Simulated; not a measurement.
```
CELL_PARAMETERS angstrom
6.34372 0.00000 0.00000
0.00000 6.34372 0.00000
0.00000 0.00000 6.34372
ATOMIC_POSITIONS crystal
Li 0.25000 0.25000 0.25000
Li 0.75000 0.75000 0.25000
Li 0.75000 0.25000 0.75000
Li 0.25000 0.75000 0.75000
Li 0.75000 0.25000 0.25000
Li 0.25000 0.75000 0.25000
Li 0.25000 0.25000 0.75000
Li 0.75000 0.75000 0.75000
Li 0.50000 0.00000 0.00000
Li 0.00000 0.50000 0.00000
Li 0.00000 0.00000 0.50000
Li 0.50000 0.50000 0.50000
Zn 0.00000 0.00000 0.00000
Zn 0.50000 0.50000 0.00000
Zn 0.50000 0.00000 0.50000
Zn 0.00000 0.50000 0.50000
```

Space group Fm-3m. The cell comes from a database of computed structures, not from a measurement.

Computed with an electronic-structure code, DFT r2SCAN, scalar-relativistic, plane waves, PAW.

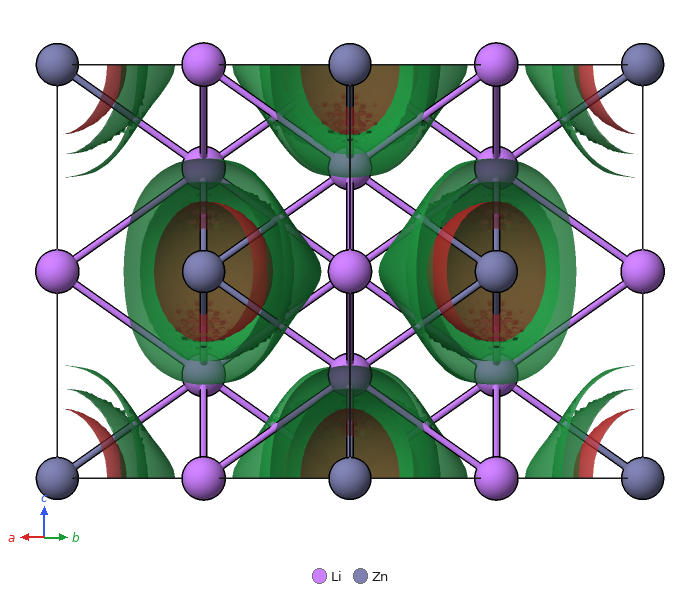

Li$_{3}$Zn. Density of the crystal less the sum of free-atom densities: green surfaces at +0.01 and red ones at −0.01 e/Å³, in the conventional cell seen along [110] (the regions close to the nuclei are left out). Cores are masked to 0.8 Å (Li) and 0.8 Å (Zn).

In a PAW calculation such maps are meaningful between the atoms, not at the nuclei.

What does the deformation density say about the bonding?

Answer. Li–Li (2.75 Å): Δρ is about zero at the midpoint. Li–Zn (2.75 Å): Δρ is +0.009 e/Å³ at the midpoint. Over the whole cell, outside the masked cores, the largest gain, 0.012 e/Å³, lies 1.6 Å from a lithium nucleus and 1.6 Å from a zinc one, and the largest loss lies at the edge of the masked core of Zn. The rearranged charge, half the integral of |Δρ|, is about 0.07 e an atom.

Run time: 35 s on 1 thread of Arm Neoverse V1 (shared host), peak memory 0.55 GiB.
